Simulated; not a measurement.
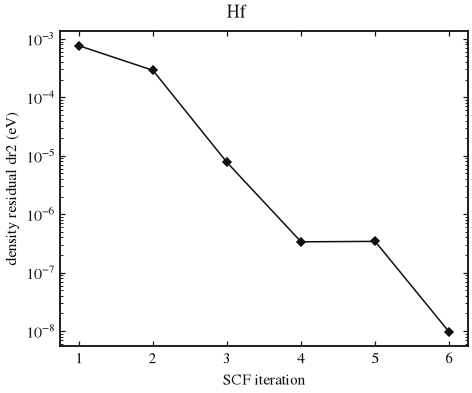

The plot shows the SCF iterations of a calculation: density residual dr2. The starting density is a sum of atomic densities corrected by a trained network, so the first residual is already small.

Hf (1 atom in the cell), run with an electronic-structure code.

```
crystal:
  lattice:
    - [-1.7174632796, 1.7174632796, 1.7174632796]
    - [1.7174632796, -1.7174632796, 1.7174632796]
    - [1.7174632796, 1.7174632796, -1.7174632796]
  atoms:
    - { symbol: Hf, position: [0.0, 0.0, 0.0] }
basis:
  ecutwfc: 420
kpoints:
  mp_grid: { grid: [16, 16, 16] }
hamiltonian:
  xc: pbe
scf:
  occupations: { method: methfessel_paxton, width: 2.0 }
  max_iter: 75
output:
  forces: true
  eigenvalues: true
  stress: true
```

Launched with:
```bash
dft run input.yaml --threads 1 --pin off --max-ram 2560MiB --backend cpu --events-out ev --progress --plain --runs-dir out
```

> Did the calculation converge?

It converged, after 6 iterations. The residual falls almost steadily, with no more than small rises or pauses.

> Read the residual at the first and at the last step drawn.

It starts near 8 × 10⁻⁴ and ends near 10⁻⁸ eV.

> Is anything amiss with this input?

The input holds a fault (a smearing of electronvolts). The SCF closed all the same, which doesn't make the results meaningful for the real system.

Time and hardware: the run behind this took 1.1 s (wall time) on one thread of AMD EPYC 9R45 (Zen 5), with a peak memory of 0.39 GiB. The host was shared with other jobs. The program was a development build.
